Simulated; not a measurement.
# How electrons decay in ZnCdSe₂

ZnCdSe₂, trigonal, space group R3m (No. 160); a = 4.225 Å and c = 20.751 Å. The states were computed for this cell by PBE. Shown are waves along the normal of the (001) plane, without any component across it: on the right those that travel, on the left how fast the others decay. Energies count from the highest filled level.

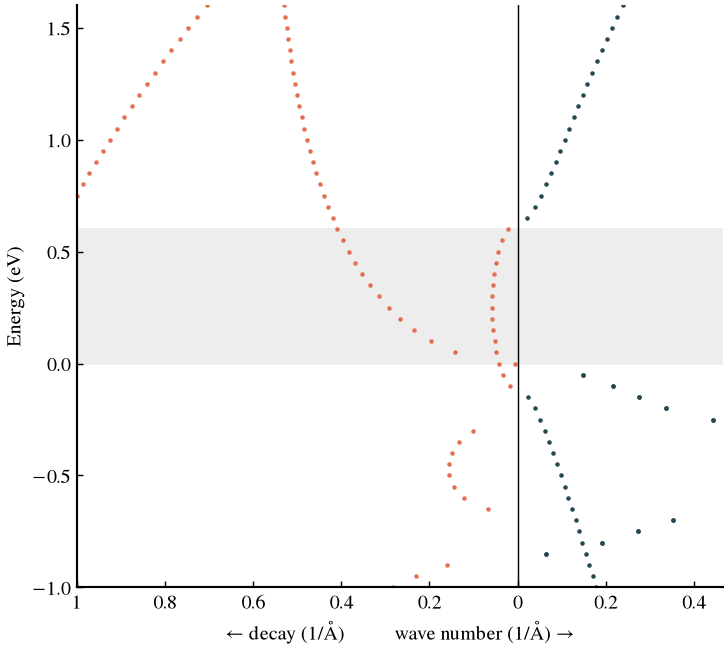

In the shaded range no wave travels along this direction; there every state dies off. The slowest one falls off by a factor e over 17.3 Å where it decays the fastest, 0.2 eV above the lower edge of that range. The chance to tunnel goes with the square of the amplitude: a layer 1.0 nm thick passes of the order of exp(−2 × 0.06 × 10) = 0.3 of the waves at that energy. PBE makes the gap too small as a rule, and with it the decay. The run says nothing on whether this crystal structure is the stable one.

Measured cost: 47 s on 2 threads of AMD EPYC 7R43 (Zen 3), shared host (SCF and transmission, PBE, ZnCdSe2, 4 atoms, k-mesh 7×7×7, cutoff 420 eV).
